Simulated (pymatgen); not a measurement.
# Diffraction lines of ZrMnP

ZrMnP (space group Pnma, No. 62); a = 6.448 Å, b = 3.631 Å and c = 7.588 Å (computed by DFT). What is shown is a simulation from the crystal structure: neutrons of 1.594 Å, from 10° to 55°, kinematic theory, the atoms at rest. Lines under 0.5 % of the strongest are left out.

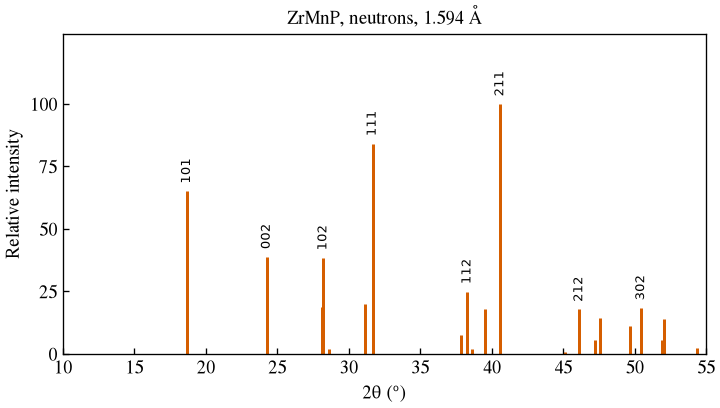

The strongest line is (211) at 2θ = 40.59°, which by Bragg's law belongs to a spacing of 2.298 Å. The next strongest, (111) at 31.67°, reaches 84 % of it. The first line, (101) at 18.67°, comes from the widest-spaced planes that reflect noticeably, 4.914 Å apart.

The nine strongest lines:

| 2θ (°) | d (Å) | hkl | planes | relative intensity |
| --- | --- | --- | --- | --- |
| 18.67 | 4.914 | 101 | 4 | 65 |
| 24.25 | 3.794 | 002 | 2 | 39 |
| 28.16 | 3.276 | 011 | 4 | 19 |
| 28.21 | 3.270 | 102 | 4 | 38 |
| 31.16 | 2.967 | 201 | 4 | 20 |
| 31.67 | 2.920 | 111 | 8 | 84 |
| 38.29 | 2.430 | 112 | 8 | 25 |
| 40.59 | 2.298 | 211 | 8 | 100 |
| 50.45 | 1.870 | 302 | 4 | 18 |

Cost of the run (pymatgen, neutron powder pattern, ZrMnP): 1.5 s of wall time on 1 thread of Arm Neoverse V2, shared host.
